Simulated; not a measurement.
## Geometry relaxation, with input and output: OsRuH (part 1 of 2)

System: OsRuH (P-6m2, 3 atoms in the cell).
Method: DFT r2SCAN, scalar-relativistic, plane waves, PAW, no spin polarisation.

The structure derives from a Materials Project entry. It belongs to a series of runs on one base structure; here: 1 H put on empty site 2 of 1 host cells, relaxed. Figures and captions count atoms from 1; the log counts them from 0 in places.

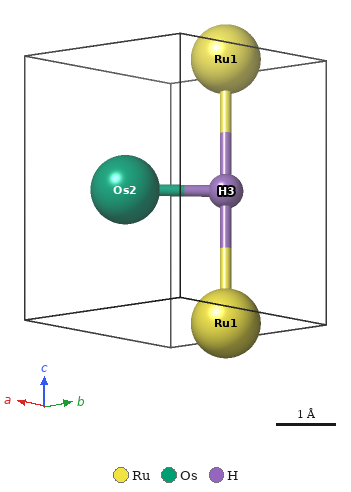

*The structure as given in the input (ball-and-stick view of the cell of the calculation, seen at an oblique angle; atoms are numbered from 1 in the order of the input).*

**Input file**
```yaml
crystal:
  lattice:
    - [2.9909625209, 0.0, 0.0]
    - [-1.4954812604, 2.5902495249, 0.0]
    - [0.0, 0.0, 4.725534955]
  atoms:
    - { symbol: Ru, position: [0.3333333333, 0.6666666667, 0.0] }
    - { symbol: Os, position: [0.6666666667, 0.3333333333, 0.5] }
    - { symbol: H, position: [0.3333333333, 0.6666666667, 0.5] }
basis:
  ecutwfc: 500
kpoints:
  mp_grid: { grid: [6, 6, 4] }
hamiltonian:
  xc: r2scan
scf:
  occupations: { method: gaussian, width: 0.1 }
output:
  forces: true
  stress: true
  eigenvalues: true
relax:
  adjacent_minimum: "off"
  f_tol: 0.0325
  max_steps: 70
  cell: { stress_tol: 0.24 }
```

Launch command:
```bash
dft run input.yaml --threads 2 --pin off --max-ram 5120MiB --backend cpu --events-out ev --progress --plain --runs-dir out
```

**What the program printed**
```
Engine: dft, aarch64-unknown-linux-gnu
Pseudopotentials: kind: paw
Pseudopotential: Ru, paw, valence charge 16, recommended cutoff 500 eV (meta_gga), Ru.paw
Pseudopotential: Os, paw, valence charge 16, recommended cutoff 500 eV (meta_gga), Os.paw
Pseudopotential: H, paw, valence charge 1, recommended cutoff 500 eV (meta_gga), H.paw
Functional definition: r2SCAN
  parameter k0 = 0.174
  parameter k1 = 0.065
  parameter a1 = 4.9479
  exchange = r2scan_x(k0 = k0, k1 = k1, a1 = a1)
  correlation = r2scan_c
Crystal: 3 atoms, lattice volume = 36.610 Å³
Basis set: ecut = 500 eV, 965 PW (Γ), exchange–correlation on 96×96×144 points (64 copies of the dense FFT grid, shifted against one another)
Bands: 21, of which v1, the nominal top of the filled ones, is band 17 counted from 1 (16 counted from 0)
Symmetry: 12 space group operations
Space group: P-6m2 (ITA 187), of the structure as read, at distance tolerance 3.3e-5 Å
k-points: 21 of 144 (time reversal used)
Non-local potential: Ru, projectors of the file, l = 0: 3, l = 1: 2, l = 2: 2, l = 3: 1
Non-local potential: Os, projectors of the file, l = 0: 3, l = 1: 2, l = 2: 2, l = 3: 1
Non-local potential: H, projectors of the file, l = 0: 2, l = 1: 1
PAW form: soft (Blöchl's): semilocal exchange-correlation on the pseudo side does not see the compensation charge
PAW frozen core: Ru, regenerated for the run's functional (the file was generated under x = pbe(κ = 0.804, μ = 0.2195149727645171), c = pbe(β = 0.06672455060314922))
PAW frozen core: Os, regenerated for the run's functional (the file was generated under x = pbe(κ = 0.804, μ = 0.2195149727645171), c = pbe(β = 0.06672455060314922))
PAW one-centre angular grid: Ru, 590 points (default); XC on 160 Gauss nodes
PAW one-centre angular grid: Os, 590 points (default); XC on 160 Gauss nodes
PAW one-centre angular grid: H, 302 points (default); XC on 160 Gauss nodes
Initial density: superposition of atomic densities (neutral atoms: chi_scale 0, normalization atom), corrected by the library's trained network
Initial wavefunctions: pseudopotential atomic-orbital guess
Functional: x = r2scan, c = r2scan; τ floored in thin density (d = 2e-4 eV/Å³)
SCF iter   1: F=—  HF=-17301.947707 eV  |F-HF|=—  |Δ(HF+E_count)|=         —  Δρ=2.23e-2  dr2=3.63e-1  dr2_τ=7.50e-2  ethr=1.77e-3  ⟨swp⟩=4.8  Hψ=1708  notcnv=0
preconditioner: auto → Kerker (q_TF=auto, 2.681 Å⁻¹)  [metal: Δε(μ)=0.040 eV  Ē_g=6.277 eV  σ=0.100 eV  W_gap=0.22  n_scr=10 (ndim 8)  ℏωp=25.3 eV  f_vac=0.000  D(μ)=4.32/eV (n_scr^D=54)]
SCF iter   2: F=—  HF=-17301.979631 eV  |F-HF|=—  |Δ(HF+E_count)|=   3.19e-2  Δρ=2.26e-2  dr2=3.96e-1  dr2_τ=6.68e-2  ethr=1.10e-3  ⟨swp⟩=2.0  Hψ=685  notcnv=0  defer=5
SCF iter   3: F=—  HF=-17301.957853 eV  |F-HF|=—  |Δ(HF+E_count)|=   2.18e-2  Δρ=5.13e-3  dr2=4.37e-3  dr2_τ=4.16e-4  ethr=1.10e-3  ⟨swp⟩=1.9  Hψ=478  notcnv=0  defer=5
SCF iter   4: F=—  HF=-17301.961616 eV  |F-HF|=—  |Δ(HF+E_count)|=   3.76e-3  Δρ=1.78e-3  dr2=1.23e-3  dr2_τ=1.04e-4  ethr=1.32e-5  ⟨swp⟩=2.0  Hψ=767  notcnv=0  defer=5
SCF iter   5: F=—  HF=-17301.961662 eV  |F-HF|=—  |Δ(HF+E_count)|=   4.61e-5  Δρ=1.03e-3  dr2=8.09e-4  dr2_τ=4.20e-5  ethr=3.73e-6  ⟨swp⟩=2.4  Hψ=603  notcnv=0  defer=5
SCF iter   6: F=—  HF=-17301.961631 eV  |F-HF|=—  |Δ(HF+E_count)|=   3.02e-5  Δρ=4.34e-4  dr2=1.77e-4  dr2_τ=1.52e-6  ethr=2.45e-6  ⟨swp⟩=1.0  Hψ=436  notcnv=0  defer=5
SCF iter   7: F=—  HF=-17301.961625 eV  |F-HF|=—  |Δ(HF+E_count)|=   6.02e-6  Δρ=6.91e-5  dr2=4.41e-6  dr2_τ=7.54e-8  ethr=5.37e-7  ⟨swp⟩=1.0  Hψ=436  notcnv=0  defer=5
SCF iter   8: F=—  HF=-17301.961625 eV  |F-HF|=—  |Δ(HF+E_count)|=   8.04e-7  Δρ=1.29e-5  dr2=6.07e-8  dr2_τ=8.51e-9  ethr=3.03e-10  ⟨swp⟩=5.1  Hψ=1871  notcnv=0
SCF iter   9: F=-17301.961625 eV  HF=-17301.961625 eV  |F-HF|=1.68e-8  |Δ(HF+E_count)|=   2.18e-8  Δρ=5.76e-6  dr2=2.40e-8  dr2_τ=1.62e-9  ethr=1.84e-10  ⟨swp⟩=2.9  Hψ=1531  notcnv=0
SCF 1 converged in 9 iterations: F = -17301.961625 eV  dr2 = 2.40e-8
  greatest PAW one-centre occupation: 1.000 electrons in one spin orbital (limit 2), on the Os atom at site 1 (counted from 0), in its partial waves of l = 0
relax step   1: F+E_penalty+E_count = -17301.96162457 eV  Δ(F+E_penalty+E_count) = +0.000e0 eV  max|allowed force component| = 4.318e-17 eV/Å  Δτ_max = 0.0000 Å  P = -30.775 GPa  Ω = 36.610 Å³  (9 SCF iters, dr2 threshold 1.00e-7 eV, accepted)
Crystal: 3 atoms, lattice volume = 32.986 Å³
Basis set: ecut = 500 eV, 845 PW (Γ), exchange–correlation on 96×96×144 points (64 copies of the dense FFT grid, shifted against one another)
Initial density: handed on by an earlier stage of this run
Initial wavefunctions: those handed on with the density
iter 1 solved again at ethr=8.62e-4 eV; its pass at ethr=3.10e-3 eV (dr2=2.84e-1 eV) is discarded
SCF iter   1: F=—  HF=-17302.073149 eV  |F-HF|=—  |Δ(HF+E_count)|=         —  Δρ=2.04e-2  dr2=2.85e-1  dr2_τ=5.58e-1  ethr=8.62e-4  ⟨swp⟩=1.0  Hψ=2341  notcnv=0
preconditioner: auto → none  [metal: Δε(μ)=0.034 eV  Ē_g=7.173 eV  σ=0.100 eV  W_gap=0.19  n_scr=8 (ndim 8)  ℏωp=26.7 eV  f_vac=0.000  D(μ)=3.82/eV (n_scr^D=54)]
SCF iter   2: F=—  HF=-17303.080994 eV  |F-HF|=—  |Δ(HF+E_count)|=    1.01e0  Δρ=1.01e-1  dr2=8.24e0  dr2_τ=5.40e-1  ethr=8.62e-4  ⟨swp⟩=2.9  Hψ=871  notcnv=0  recentre
SCF iter   3: F=—  HF=-17302.531385 eV  |F-HF|=—  |Δ(HF+E_count)|=   5.50e-1  Δρ=8.95e-3  dr2=5.38e-2  dr2_τ=9.90e-4  ethr=8.62e-4  ⟨swp⟩=2.3  Hψ=814  notcnv=0  defer=7
SCF iter   4: F=—  HF=-17302.526858 eV  |F-HF|=—  |Δ(HF+E_count)|=   4.53e-3  Δρ=2.47e-3  dr2=1.45e-3  dr2_τ=1.86e-4  ethr=1.63e-4  ⟨swp⟩=1.0  Hψ=485  notcnv=0  defer=6
SCF iter   5: F=—  HF=-17302.526952 eV  |F-HF|=—  |Δ(HF+E_count)|=   9.34e-5  Δρ=8.42e-4  dr2=2.35e-4  dr2_τ=2.96e-5  ethr=4.39e-6  ⟨swp⟩=2.0  Hψ=627  notcnv=0  defer=6
SCF iter   6: F=—  HF=-17302.526974 eV  |F-HF|=—  |Δ(HF+E_count)|=   2.22e-5  Δρ=2.96e-4  dr2=1.11e-5  dr2_τ=3.43e-6  ethr=7.13e-7  ⟨swp⟩=1.0  Hψ=436  notcnv=0  defer=6
SCF iter   7: F=—  HF=-17302.526988 eV  |F-HF|=—  |Δ(HF+E_count)|=   1.34e-5  Δρ=1.05e-4  dr2=4.85e-6  dr2_τ=2.66e-7  ethr=3.35e-8  ⟨swp⟩=2.2  Hψ=742  notcnv=0  defer=6
SCF iter   8: F=—  HF=-17302.526988 eV  |F-HF|=—  |Δ(HF+E_count)|=   2.82e-8  Δρ=3.32e-5  dr2=3.68e-7  dr2_τ=3.28e-8  ethr=1.47e-8  ⟨swp⟩=1.0  Hψ=435  notcnv=0  defer=6
SCF iter   9: F=-17302.526987 eV  HF=-17302.526988 eV  |F-HF|=7.58e-8  |Δ(HF+E_count)|=   2.54e-8  Δρ=1.51e-5  dr2=1.03e-7  dr2_τ=5.63e-9  ethr=9.09e-10  ⟨swp⟩=5.3  Hψ=1426  notcnv=0
SCF 2 converged in 9 iterations: F = -17302.526987 eV  dr2 = 1.03e-7
relax step   2: F+E_penalty+E_count = -17302.52698745 eV  Δ(F+E_penalty+E_count) = -5.654e-1 eV  max|allowed force component| = 2.737e-17 eV/Å  Δτ_max = 0.0000 Å  P = -12.288 GPa  Ω = 32.986 Å³  energy of the carried Pulay correction = +2.848e-3 eV  (9 SCF iters, dr2 threshold 3.00e-7 eV, accepted)
Crystal: 3 atoms, lattice volume = 30.948 Å³
Basis set: ecut = 500 eV, 771 PW (Γ), exchange–correlation on 96×96×144 points (64 copies of the dense FFT grid, shifted against one another)
iter 1 solved again at ethr=1.48e-4 eV; its pass at ethr=3.10e-3 eV (dr2=4.90e-2 eV) is discarded
SCF iter   1: F=—  HF=-17302.401217 eV  |F-HF|=—  |Δ(HF+E_count)|=         —  Δρ=1.15e-2  dr2=4.87e-2  dr2_τ=2.97e-1  ethr=1.48e-4  ⟨swp⟩=1.7  Hψ=2513  notcnv=0
preconditioner: auto → none  [metal: Δε(μ)=0.026 eV  Ē_g=7.704 eV  σ=0.100 eV  W_gap=0.15  n_scr=8 (ndim 8)  ℏωp=27.5 eV  f_vac=0.000  D(μ)=3.26/eV (n_scr^D=40)]
SCF iter   2: F=—  HF=-17302.679482 eV  |F-HF|=—  |Δ(HF+E_count)|=   2.78e-1  Δρ=2.71e-2  dr2=4.77e-1  dr2_τ=3.88e-2  ethr=1.48e-4  ⟨swp⟩=2.1  Hψ=863  notcnv=0  recentre
SCF iter   3: F=—  HF=-17302.631531 eV  |F-HF|=—  |Δ(HF+E_count)|=   4.80e-2  Δρ=5.93e-3  dr2=1.07e-2  dr2_τ=2.83e-4  ethr=1.48e-4  ⟨swp⟩=2.1  Hψ=783  notcnv=0  defer=5
SCF iter   4: F=—  HF=-17302.631068 eV  |F-HF|=—  |Δ(HF+E_count)|=   4.63e-4  Δρ=1.73e-3  dr2=5.89e-4  dr2_τ=1.26e-4  ethr=3.23e-5  ⟨swp⟩=1.1  Hψ=446  notcnv=0  defer=5
SCF iter   5: F=—  HF=-17302.631237 eV  |F-HF|=—  |Δ(HF+E_count)|=   1.69e-4  Δρ=7.00e-4  dr2=7.16e-5  dr2_τ=7.72e-6  ethr=1.78e-6  ⟨swp⟩=2.6  Hψ=683  notcnv=0  defer=5
SCF iter   6: F=—  HF=-17302.631261 eV  |F-HF|=—  |Δ(HF+E_count)|=   2.43e-5  Δρ=2.63e-4  dr2=2.64e-5  dr2_τ=2.73e-6  ethr=2.17e-7  ⟨swp⟩=2.0  Hψ=712  notcnv=0  defer=5
SCF iter   7: F=—  HF=-17302.631261 eV  |F-HF|=—  |Δ(HF+E_count)|=   6.12e-7  Δρ=5.87e-5  dr2=9.10e-7  dr2_τ=7.95e-8  ethr=8.00e-8  ⟨swp⟩=1.1  Hψ=444  notcnv=0  defer=5
SCF iter   8: F=-17302.631261 eV  HF=-17302.631261 eV  |F-HF|=1.53e-7  |Δ(HF+E_count)|=   1.81e-7  Δρ=3.08e-5  dr2=2.95e-7  dr2_τ=2.39e-8  ethr=9.09e-10  ⟨swp⟩=6.2  Hψ=1771  notcnv=0
SCF 3 converged in 8 iterations: F = -17302.631261 eV  dr2 = 2.95e-7
relax step   3: F+E_penalty+E_count = -17302.63126064 eV  Δ(F+E_penalty+E_count) = -1.043e-1 eV  max|allowed force component| = 8.076e-17 eV/Å  Δτ_max = 0.0000 Å  P = +5.268 GPa  Ω = 30.948 Å³  energy of the carried Pulay correction = +4.595e-3 eV  (8 SCF iters, dr2 threshold 3.00e-7 eV, accepted)
Crystal: 3 atoms, lattice volume = 31.498 Å³
Basis set: ecut = 500 eV, 795 PW (Γ), exchange–correlation on 96×96×144 points (64 copies of the dense FFT grid, shifted against one another)
iter 1 solved again at ethr=1.83e-5 eV; its pass at ethr=3.10e-3 eV (dr2=6.05e-3 eV) is discarded
SCF iter   1: F=—  HF=-17302.620739 eV  |F-HF|=—  |Δ(HF+E_count)|=         —  Δρ=3.28e-3  dr2=6.22e-3  dr2_τ=1.73e-2  ethr=1.83e-5  ⟨swp⟩=1.6  Hψ=2284  notcnv=0
preconditioner: auto → none  [metal: Δε(μ)=0.002 eV  Ē_g=7.461 eV  σ=0.100 eV  W_gap=0.01  n_scr=8 (ndim 8)  ℏωp=27.3 eV  f_vac=0.000  D(μ)=3.46/eV (n_scr^D=42)]
SCF iter   2: F=—  HF=-17302.646644 eV  |F-HF|=—  |Δ(HF+E_count)|=   2.59e-2  Δρ=1.07e-2  dr2=7.77e-2  dr2_τ=5.94e-3  ethr=1.83e-5  ⟨swp⟩=2.1  Hψ=810  notcnv=0  recentre
SCF iter   3: F=—  HF=-17302.639013 eV  |F-HF|=—  |Δ(HF+E_count)|=   7.63e-3  Δρ=1.09e-3  dr2=5.27e-4  dr2_τ=3.51e-5  ethr=1.83e-5  ⟨swp⟩=2.1  Hψ=638  notcnv=0
SCF iter   4: F=—  HF=-17302.638965 eV  |F-HF|=—  |Δ(HF+E_count)|=   4.80e-5  Δρ=5.37e-4  dr2=4.83e-5  dr2_τ=5.75e-6  ethr=1.60e-6  ⟨swp⟩=1.0  Hψ=537  notcnv=0
SCF iter   5: F=—  HF=-17302.638968 eV  |F-HF|=—  |Δ(HF+E_count)|=   2.73e-6  Δρ=1.34e-4  dr2=3.96e-6  dr2_τ=3.84e-7  ethr=1.46e-7  ⟨swp⟩=2.3  Hψ=691  notcnv=0
SCF iter   6: F=—  HF=-17302.638968 eV  |F-HF|=—  |Δ(HF+E_count)|=   7.51e-7  Δρ=4.03e-5  dr2=3.32e-7  dr2_τ=1.03e-7  ethr=1.20e-8  ⟨swp⟩=2.2  Hψ=692  notcnv=0
SCF iter   7: F=-17302.638968 eV  HF=-17302.638968 eV  |F-HF|=3.63e-9  |Δ(HF+E_count)|=   3.10e-8  Δρ=9.01e-6  dr2=1.05e-8  dr2_τ=1.58e-9  ethr=9.09e-10  ⟨swp⟩=5.0  Hψ=1802  notcnv=0
SCF 4 converged in 7 iterations: F = -17302.638968 eV  dr2 = 1.05e-8
relax step   4: F+E_penalty+E_count = -17302.63896830 eV  Δ(F+E_penalty+E_count) = -7.708e-3 eV  max|allowed force component| = 7.536e-17 eV/Å  Δτ_max = 0.0000 Å  P = -0.288 GPa  Ω = 31.498 Å³  energy of the carried Pulay correction = +4.118e-3 eV  (7 SCF iters, dr2 threshold 3.00e-7 eV, accepted)
Crystal: 3 atoms, lattice volume = 31.469 Å³
iter 1 solved again at ethr=1.74e-7 eV; its pass at ethr=3.10e-3 eV (dr2=5.74e-5 eV) is discarded
SCF iter   1: F=—  HF=-17302.638922 eV  |F-HF|=—  |Δ(HF+E_count)|=         —  Δρ=5.85e-4  dr2=5.45e-5  dr2_τ=4.04e-4  ethr=1.74e-7  ⟨swp⟩=3.0  Hψ=2326  notcnv=0
preconditioner: auto → none  [metal: Δε(μ)=0.008 eV  Ē_g=7.487 eV  σ=0.100 eV  W_gap=0.05  n_scr=8 (ndim 8)  ℏωp=27.3 eV  f_vac=0.000  D(μ)=3.34/eV (n_scr^D=40)]
SCF iter   2: F=—  HF=-17302.639252 eV  |F-HF|=—  |Δ(HF+E_count)|=   3.30e-4  Δρ=3.05e-4  dr2=4.64e-5  dr2_τ=3.81e-6  ethr=1.65e-7  ⟨swp⟩=2.0  Hψ=764  notcnv=0
SCF iter   3: F=—  HF=-17302.639271 eV  |F-HF|=—  |Δ(HF+E_count)|=   1.95e-5  Δρ=5.97e-4  dr2=2.28e-4  dr2_τ=1.95e-5  ethr=1.40e-7  ⟨swp⟩=2.0  Hψ=610  notcnv=0  recentre
SCF iter   4: F=—  HF=-17302.639250 eV  |F-HF|=—  |Δ(HF+E_count)|=   2.19e-5  Δρ=1.01e-4  dr2=1.32e-6  dr2_τ=1.36e-7  ethr=1.40e-7  ⟨swp⟩=2.0  Hψ=551  notcnv=0
SCF iter   5: F=-17302.639250 eV  HF=-17302.639250 eV  |F-HF|=4.09e-8  |Δ(HF+E_count)|=   5.59e-7  Δρ=3.80e-5  dr2=1.65e-7  dr2_τ=2.12e-8  ethr=9.09e-10  ⟨swp⟩=3.1  Hψ=1826  notcnv=0
SCF 5 converged in 5 iterations: F = -17302.639250 eV  dr2 = 1.65e-7
```

The r2SCAN cell relaxation behind this (3 atoms in its input) took 13 s (wall time) on 2 threads of Arm Neoverse V1, with a peak memory of 0.42 GiB. The machine was shared, and the program was a development build.
